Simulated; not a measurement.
# WSe₂: electron bands, by element

A single layer of WSe₂ with a hexagonal cell, 3.4 Å from its lowest to its highest nuclei, a = 3.290 Å in the plane. Calculated with the PBE functional and spin–orbit coupling (a plane-wave cutoff of 420 eV and 12 × 12 × 1 k-points). The size of the dots shows how much of each state lies on each element, as shares of the weight projected on atoms.

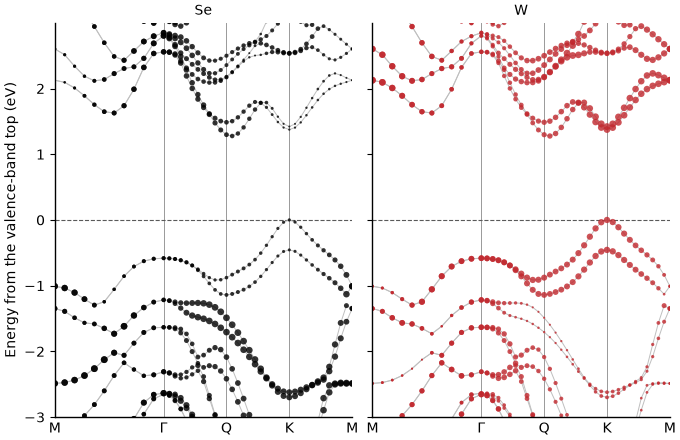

At the valence-band top, at K, 79 % of the weight lies on W and 21 % on Se. At the conduction-band bottom, between Q and K (about 9 % of the way from Q), 58 % of the weight lies on W and 42 % on Se. On the lines shown, the highest filled state is at K, the lowest empty one between Q and K (about 9 % of the way from Q). The gap between them is 1.28 eV and indirect; the smallest vertical gap is 1.38 eV, at K. Gaps from PBE tend to fall short of measured ones, often by a third or more.

The run (SCF and bands, PBE, spin-orbit, WSe2, 3 atoms, k-mesh 12×12×1, cutoff 420 eV) took 29 s on 4 threads of Intel Xeon at 2.60GHz (Ice Lake), shared host.
